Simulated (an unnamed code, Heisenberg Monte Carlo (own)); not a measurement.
## CrTe2: the spin model worked by hand

Given the computed couplings of CrTe2, work out by hand what they imply, and check the program's own numbers.

Main program and level: unnamed code; PBEsol with U = 3.5 eV on Cr d; plane-wave spin-polarised DFT, collinear, default PAW files, exchange couplings from one run's states.

In doubt: couplings from runs with rigid moments are approximate, which bears on exchange couplings and what follows from them.

## Step 1: The starting structure

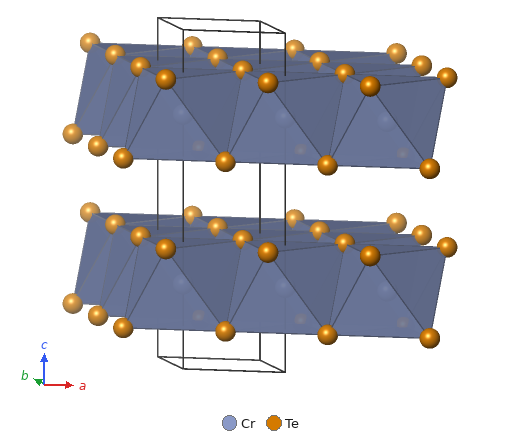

The starting structure, seen slightly off an axis (chromium light blue, tellurium orange). 2×2×1 cells are drawn. Some periodic images of atoms are drawn too.

As a file:

```cif
data_structure
_symmetry_space_group_name_H-M 'P 1'
_symmetry_Int_Tables_number 1
_cell_length_a 3.8633
_cell_length_b 3.8633
_cell_length_c 12.3991
_cell_angle_alpha 90.000
_cell_angle_beta 90.000
_cell_angle_gamma 120.000
_cell_volume 160.26
loop_
_atom_site_label
_atom_site_type_symbol
_atom_site_fract_x
_atom_site_fract_y
_atom_site_fract_z
_atom_site_occupancy
Cr1 Cr 0.00000 0.00000 0.25000 1
Cr2 Cr 0.00000 0.00000 0.75000 1
Te3 Te 0.33333 0.66667 0.12606 1
Te4 Te 0.33333 0.66667 0.62606 1
Te5 Te 0.66667 0.33333 0.37394 1
Te6 Te 0.66667 0.33333 0.87394 1
```

## Step 2: Given

The input, input.yaml:

```yaml
crystal:
  lattice:
    - [3.8632595901, 0.0, 0.0]
    - [-1.9316297951, 3.3456809465, 0.0]
    - [0.0, 0.0, 12.3991064244]
  atoms:
    - { symbol: Cr, position: [0.0, 0.0, 0.25], spin: 3.4 }
    - { symbol: Cr, position: [0.0, 0.0, 0.75], spin: -3.4 }
    - { symbol: Te, position: [0.33333333, 0.66666667, 0.126062265] }
    - { symbol: Te, position: [0.33333333, 0.66666667, 0.626062265] }
    - { symbol: Te, position: [0.66666667, 0.33333333, 0.373937735] }
    - { symbol: Te, position: [0.66666667, 0.33333333, 0.873937735] }
magnetization:
  spin_polarized: true
kpoints:
  mp_grid: { grid: [10, 10, 3] }
  band_path:
    path:
      - [0.0, 0.0, 0.0]
      - [0.5, 0.0, 0.0]
      - [0.3333333333, 0.3333333333, 0.0]
      - [0.0, 0.0, 0.0]
      - [0.0, 0.0, 0.5]
      - [0.5, 0.0, 0.5]
      - [0.3333333333, 0.3333333333, 0.5]
    npoints: 11
hamiltonian:
  xc: pbesol
  hubbard:
    sites: [{ species: Cr, l: d, u_eff: 3.5, starting_ns: occupation_matrices }]
scf:
  occupations: { method: fermi_dirac, width: 0.1 }
  lower_state_search: "off"
output:
  write_bands: true
  eigenstates:
    nscf_kmesh: { grid: [10, 10, 3] }
    top_band: c92
    exchange_couplings: { magnetic: [{ species: Cr }] }
checkpoint:
  read: ground.run
```

Launch:

```
dft run input.yaml --threads 4 --pin off --max-ram 8192MiB --backend cpu --events-out ev --progress --plain --runs-dir out
```

Numbers of over 12 decimals in the logs are rounded to 6 here.

Output:

```text
[...]
k-point 1 ↑: bands = [... 42 lower, 10.2726, 10.2899, 10.2899, 10.5454, 10.5454, 12.0901, 12.0901, 12.7866, ... 10 higher]
  k-point 2 ↑: bands = [... 42 lower, 9.6006, 10.0272, 10.0378, 10.3926, 10.7297, 11.5463, 11.9875, 12.7695, ... 10 higher]
  k-point 35 ↓: bands = [... 42 lower, 7.4436, 7.8201, 7.9974, 8.4844, 8.7883, 10.7369, 10.9787, 13.0934, ... 10 higher]
Occupation matrices written to <dir>
[key lines of the parts left out:]
SCF converged after 12 iterations
Magnetization: 0.0000 μB (46.0000 up, 46.0000 down)
Free energy (F): -34301.053930 eV
Fermi energy:    9.495385 eV
```

Run time: 11 min. Hardware: 4 threads of Intel Xeon at 2.70GHz, shared host; peak memory 3.7 GiB.

This run about the antiferromagnetic state, at constrained moments, gave the couplings below. The convention is E = −Σ J_ij e_i·e_j over ordered pairs of unit vectors, so every pair counts twice and J > 0 favours parallel moments. The Cr atoms that carry the moments see the same couplings, so one of them stands for all; s is +1 for neighbours whose moment is parallel in this state and −1 for opposed ones.

```tsv
distance (Å)	neighbours z	s	J (meV)
3.86	6	+1	11.5
6.20	2	-1	1.2
6.69	6	+1	1.37
7.30	12	-1	-0.0117
7.73	6	+1	-0.812
9.12	6	-1	-2.07
9.12	6	-1	-0.112
9.91	12	-1	-0.144
10.22	12	+1	-0.364
```

Shells beyond 10.22 Å are left out: from this cut on the running sum stays, over the next shells, within 2.5 % of the sum out to 11.6 Å, so closeness to the program's value is partly built in; the exercise shows the formula.

## Step 3: Mean-field temperature

In mean field each spin sees h = 2 J₀ m along its own direction, with J₀ = Σ z s J (the 2 comes from counting each pair twice). For classical unit spins m = coth x − 1/x with x = h/k_BT, which is x/3 for small x, so order sets in at k_BT = 2 J₀/3.

| distance (Å) | z × s × J | term (meV) | running J₀ (meV) | 2 J₀/3k_B (K) |
| --- | --- | --- | --- | --- |
| 3.86 | 6 × (+1) × (11.5) | 69 | 69 | 534 |
| 6.20 | 2 × (-1) × (1.2) | -2.4 | 66.6 | 515 |
| 6.69 | 6 × (+1) × (1.37) | 8.22 | 74.8 | 579 |
| 7.30 | 12 × (-1) × (-0.0117) | 0.140 | 75.0 | 580 |
| 7.73 | 6 × (+1) × (-0.812) | -4.87 | 70.1 | 542 |
| 9.12 | 6 × (-1) × (-2.07) | 12.4 | 82.5 | 638 |
| 9.12 | 6 × (-1) × (-0.112) | 0.672 | 83.2 | 644 |
| 9.91 | 12 × (-1) × (-0.144) | 1.73 | 84.9 | 657 |
| 10.22 | 12 × (+1) × (-0.364) | -4.37 | 80.5 | 623 |

With k_B = 0.08617 meV/K: T = 2 × 80.54 / (3 × 0.08617) = 623 K. The program, summing all shells, gives 626 K.

## Step 4: A check against total energies

The energy of a collinear order is −Σ z s J a spin, with the signs s of that order. Summed by program over every pair out to 11.6 Å, against the free energies of self-consistent runs at a smearing of 0.1 eV (meV a magnetic atom, above «antiferro q=(0,0,1/2) +−»; q in fractions of the reciprocal vectors of the smallest cell):

| typed order | from the couplings | self-consistent | largest moment (μB) |
| --- | --- | --- | --- |
| ferro + | 25.1 | 30.7 | 3.34 |
| antiferro q=(0,1/2,0) +− | 104 | 110 | 3.32 |
| antiferro q=(0,1/2,1/2) +− | 114 | 120 | 3.30 |

## Step 5: Results

```
J₀ from the table                     : 80.5 meV
mean-field temperature by hand        : 623 K
mean-field temperature of the program : 626 K
```

The table gives J₀ = 80.5 meV and a mean-field temperature of 623 K, 0.39 % from the program's value. Summed by distance, the neighbours at 3.86 Å support the order most, with 69 meV. The negative terms, 3 of 9, work against the order and lower J₀ by 11.6 meV together. The couplings miss the energies of the other orders by up to 18 %; leaving out the last 1 Å of pairs moves the sums by up to 0.674 meV. Fluctuations lower the estimate: 432 K by Tyablikov, 429 K by Monte Carlo (own code), smoothed heat-capacity peak and 478 K by its susceptibility peak, against 626 K in mean field. The measured 320 K (Curie temperature; “Stability of the In-Plane Room Temperature van der Waals Ferromagnet Chromium Ditelluride and Its Conversion to Chromium-Interleaved CrTe2 Compounds” (2023, arxiv:2301.09127)) is not set against the computed temperatures: the state computed is of another kind than the measured one, or its couplings lead away from it.

What this leaves open: In sibling runs with other settings (the Hubbard U, the kind of rotation, the functional and Hund's J; 2 of 7 at rigid moments) the mean-field temperature, where this order stays the lowest by its couplings, runs from 405 to 698 K; it is not, or not firmly, in 1 (U = 0). This exercise is set only for crystals whose listed pairs give the program's mean-field value within 4 %, so that agreement is no test of the method. Temperatures are for classical spins of fixed length. The cell is a computed entry of a database, at its computed volume; whether it is the phase that this substance takes at low temperature was not checked, so the results belong to this structure alone. The program's own search for lower states was off in the run that this rests on. This state has no gap, for one spin at least. Whether the real crystal is a metal was not checked: correlation or a distortion that this level or cell lacks can open a gap in such compounds, and a U can create order in a metal.

[Logs and program files are shortened in this print: banners, set-up blocks, solver, clock and traceback lines can be left out without a mark of their own.]

[Logs are printed without paths, hosts, clocks, repeated set-up lines and the standing remarks that a program may print on its own settings, such as how far it seeks lower states.]

[Hosts, paths, dates, database ids (printed as entryN), source tags and the programs' standing remarks are cut or masked in the printed files.]

[Where a cell is said to come from a database of computed structures, the database is the Materials Project.]
